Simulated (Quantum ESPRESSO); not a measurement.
# Which axis? Three views of ZrO₂

ZrO₂ (space group P4₂/nmc, No. 137), a = 3.617 Å and c = 5.275 Å. This is the relaxed structure, by PBE in Quantum ESPRESSO.

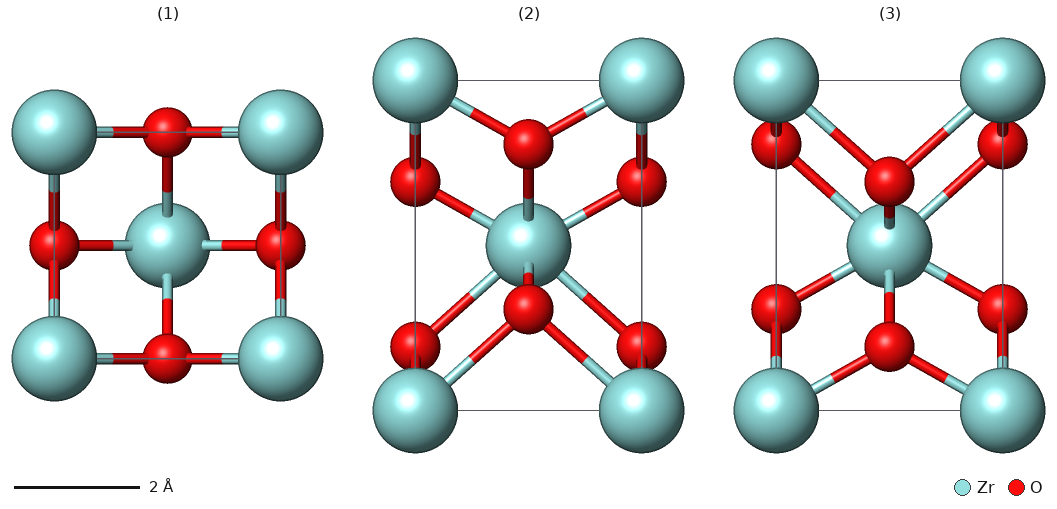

**Which panel looks down c?** Panel (1). Down c the outline of a tetragonal cell is a square, 3.62 Å on a side. The other two show rectangles of 3.62 by 5.28 Å.

Atoms that lie behind one another merge in such a view: the 17 balls drawn show at 11 places down a, 11 places down b and 9 places down c.

Pure ZrO₂ takes this form only at high temperature.

Run time: 3.8 min on 4 MPI ranks of Arm Neoverse V1, shared host (Quantum ESPRESSO's pw.x, cell relaxation, PBE, ZrO2, 6 atoms, k-mesh 6×6×4, cutoff 884.4 eV).

[This study's Quantum ESPRESSO runs used version 7.5.]
